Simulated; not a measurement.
**CdSe: 7 runs along one coordinate**

System: CdSe (4 atoms in the cell).
Method: Kohn-Sham DFT of a periodic cell, PBEsol, all-electron LAPW, scalar-relativistic, no spin polarisation.

The 7 runs differ only in the geometry, by an even scaling of the cell at fixed fractional positions. The structure derives from an entry of the Crystallography Open Database.

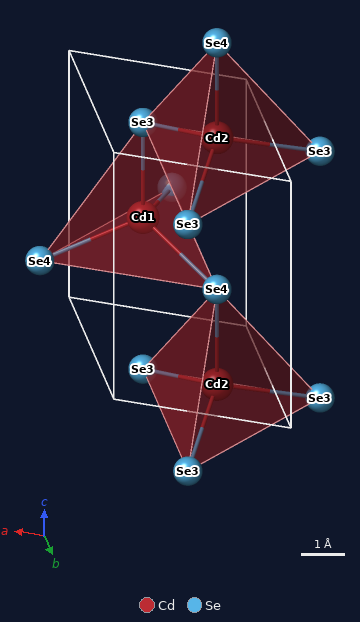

Figure 1. The structure of run 4 (polyhedral view of the cell of the calculation, seen at an oblique angle; polyhedra are completed across the faces of the cell; atoms are numbered from 1 in the order of the input). An atom can appear more than once, as a periodic image.

## Input of run 4
```yaml
crystal:
  lattice:
    - [4.3, 0.0, 0.0]
    - [-2.15, 3.7239092363, 0.0]
    - [0.0, 0.0, 7.02]
  atoms:
    - { symbol: Cd, position: [0.6666666667, 0.3333333333, 0.5] }
    - { symbol: Cd, position: [0.3333333333, 0.6666666667, 0.0] }
    - { symbol: Se, position: [0.6666666667, 0.3333333333, 0.885] }
    - { symbol: Se, position: [0.3333333333, 0.6666666667, 0.385] }
kpoints:
  mp_grid: { grid: [7, 7, 4] }
scf:
  occupations: { method: fermi_dirac, width: 0.05 }
hamiltonian:
  xc: pbesol
  pseudopotentials: { kind: all_electron, lapw: { basis_error: 0.001 } }
output:
  forces: true
  stress: true
  eigenvalues: true
```

Command:
```bash
dft run input.yaml --threads 2 --pin off --max-ram 8192MiB --backend cpu --events-out ev --progress --plain --runs-dir out
```

Lattice vectors (Å) and fractional positions of run 4:
```
   4.300000    0.000000    0.000000
  -2.150000    3.723909    0.000000
   0.000000    0.000000    7.020000
Cd  0.666667  0.333333  0.500000
Cd  0.333333  0.666667  0.000000
Se  0.666667  0.333333  0.885000
Se  0.333333  0.666667  0.385000
```

Run 5 differs from it as follows:
```diff
-    - [4.3, 0.0, 0.0]
-    - [-2.15, 3.7239092363, 0.0]
-    - [0.0, 0.0, 7.02]
+    - [4.3284776511, 0.0, 0.0]
+    - [-2.1642388256, 3.7485716056, 0.0]
+    - [0.0, 0.0, 7.0664914211]
```

## Results, with one run withheld

| run | volume per atom (Å³) | free energy per atom, from the lowest run given (meV) | pressure (GPa) | gap on the mesh (eV) |
| --- | --- | --- | --- | --- |
| 1 | 26.416 | 20.43 | 3.93 | 0.70 |
| 2 | 26.978 | 9.16 | 2.53 | 0.66 |
| 3 | 27.540 | 2.51 | 1.29 | 0.62 |
| 4 | 28.102 | 0.00 | 0.17 | 0.58 |
| 5 | 28.665 | ? | ? | ? |
| 6 | 29.227 | 5.64 | −1.71 | 0.50 |
| 7 | 29.789 | 13.05 | −2.50 | 0.46 |

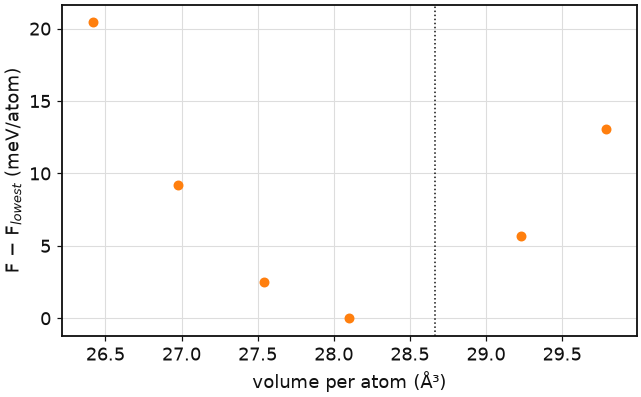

Figure 2. Free energy per atom of the runs given; the dotted line marks run 5.

What should run 5 give?

A cubic polynomial in V^(−2/3) (the Birch–Murnaghan form), fitted to the 6 runs given, misses them by under 0.01 meV per atom. With x = V^(−2/3) − 0.10854 Å⁻², it reads F = 0.25469 + 1040.6 x + 8.8308e+05 x² + 2.7495e+06 x³ (meV per atom). At run 5 it gives 1.17 meV per atom, and the run itself gives 1.17. The slope of the fit gives a pressure −dF/dV of −0.82 GPa there, and the run prints −0.82 GPa. The fit has its minimum at 28.195 Å³ per atom, where V d²F/dV² gives 51.7 GPa. Cell shape and fractional positions are held, so this is the stiffness under even scaling; the relaxed bulk modulus wasn't computed. The gap on the mesh goes, without turning, from 0.70 eV in run 1 to 0.46 eV in run 7; run 5 has 0.54 eV. These are gaps of this functional on this mesh, which can miss the band edges; they aren't the measured gap.

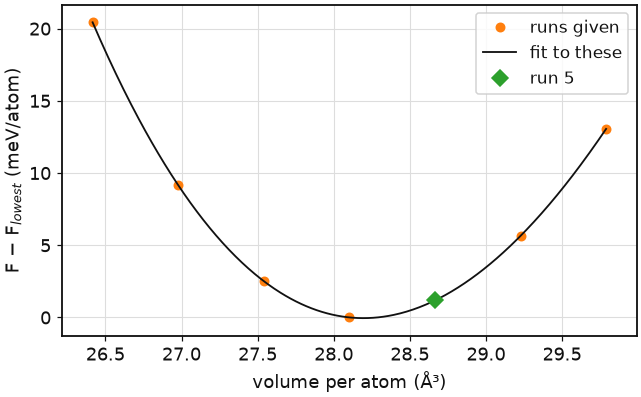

Figure 3. The fit and the withheld run.

## Output, shortened to warnings, some set-up lines, iterations and results (run 5)
```
Basis set: ecut = 274.4507173481074 eV, 1165 PW (Γ), exchange–correlation at level 2
Symmetry: 12 space group operations
k-points: 24 of 196 (time reversal used)
Initial density: superposition of atomic densities (chi_scale 0.1, normalization cell, long waves kept (reshape's long-wave potential 0.00 eV rms))
[...]
SCF iter   1: F=—  HF=-436494.738676 eV  |F-HF|=—  |Δ(HF+E_count)|=         —  Δρ=2.77e-2  dr2=1.85e0  ethr=2.10e-3  ⟨swp⟩=2.0  Hψ=8006  notcnv=0
SCF iter   2: F=—  HF=-436494.094092 eV  |F-HF|=—  |Δ(HF+E_count)|=   6.45e-1  Δρ=1.24e-2  dr2=3.44e-1  ethr=2.10e-3  ⟨swp⟩=2.0  Hψ=3865  notcnv=0
SCF iter   3: F=—  HF=-436494.024727 eV  |F-HF|=—  |Δ(HF+E_count)|=   6.94e-2  Δρ=6.48e-3  dr2=9.45e-2  ethr=3.91e-4  ⟨swp⟩=2.0  Hψ=3727  notcnv=0
SCF iter   4: F=—  HF=-436494.005173 eV  |F-HF|=—  |Δ(HF+E_count)|=   1.96e-2  Δρ=1.78e-3  dr2=4.84e-3  ethr=5.51e-6  ⟨swp⟩=2.0  Hψ=6455  notcnv=0
SCF iter   5: F=—  HF=-436494.005774 eV  |F-HF|=—  |Δ(HF+E_count)|=   6.01e-4  Δρ=4.03e-4  dr2=1.88e-4  ethr=5.49e-6  ⟨swp⟩=2.0  Hψ=3650  notcnv=0
SCF iter   6: F=—  HF=-436494.006025 eV  |F-HF|=—  |Δ(HF+E_count)|=   2.51e-4  Δρ=1.72e-4  dr2=5.42e-5  ethr=2.13e-7  ⟨swp⟩=3.0  Hψ=3755  notcnv=0
SCF iter   7: F=—  HF=-436494.006089 eV  |F-HF|=—  |Δ(HF+E_count)|=   6.38e-5  Δρ=8.50e-5  dr2=1.45e-5  ethr=6.16e-8  ⟨swp⟩=3.0  Hψ=3783  notcnv=0
SCF iter   8: F=—  HF=-436494.006134 eV  |F-HF|=—  |Δ(HF+E_count)|=   4.47e-5  Δρ=1.93e-5  dr2=9.01e-7  ethr=1.65e-8  ⟨swp⟩=3.0  Hψ=3906  notcnv=0
SCF iter   9: F=-436494.006135 eV  HF=-436494.006135 eV  |F-HF|=1.44e-8  |Δ(HF+E_count)|=   1.46e-6  Δρ=5.97e-6  dr2=8.64e-8  ethr=1.02e-9  ⟨swp⟩=3.0  Hψ=3880  notcnv=0
SCF 1 converged in 9 iterations: F = -436494.006135 eV  dr2 = 8.64e-8
SCF converged after 9 iterations
Free energy (F): -436494.006135 eV
Harris-Foulkes:  -436494.006135 eV  (|F-HF|=1.44e-8)
Internal energy: -436494.006072 eV  (E = F + TS)
E sigma→0 (E₀):  -436494.006104 eV
Entropy (-TS):   -0.000063 eV (-0.016 meV/atom)
Fermi energy:    8.045460 eV
--- Per-component energies (eV) ---
  E_band       = -4213.301015
  E_kinetic    = 454060.405556
  E_xc         = -12976.623476
  E_electrostatic = -877577.788152  (all electrons and nuclei)
  E_smearing   = -0.000063  (= −TS)
  E_closure    = 0.000000  (closes the sum)
  E_atoms      = -436481.675030  (free atoms, spherical and without spin; not in F)
  Σ components = -436494.006135   (vs F -436494.006135, Δ=0.00e0)
  Basis errors (estimates in eV, not in F): energy 4.4e-4 per atom: plane waves 4.0e-4 (2.4e-4 summed), levels above the bands 1.4e-75, relativity 1.9e-8, radial functions 3.5e-5, core shells 8.1e-7; eigenvalues (radial functions only) 1.2e-6; not estimated: angular momenta, meshes, grids; target …
--- Forces (eV/Å), atoms counted from 1 ---
  atom   1  Cd    -0.00000000     0.00000000     0.24570906
  atom   2  Cd     0.00000000    -0.00000000     0.24570906
  atom   3  Se    -0.00000000     0.00000000    -0.24569068
  atom   4  Se     0.00000000    -0.00000000    -0.24569068
  max |Σ_I F_I| component: 3.68e-5 eV/Å
--- Stress (GPa, compression-positive) ---
       -0.289079      -0.000000      -0.000000
       -0.000000      -0.289079       0.000000
       -0.000000       0.000000      -1.879158
  P = ⅓ Tr σ = -0.8191 GPa (-8.191 kbar)
```

Time and hardware: 7 timed runs behind this (PBEsol single point; inputs of 4 atoms) took 45 to 63 s of wall time each (median 52 s), on 2 threads of AMD EPYC 7R43 (Zen 3). The hosts were shared, so the times are rough. The program was a development build.
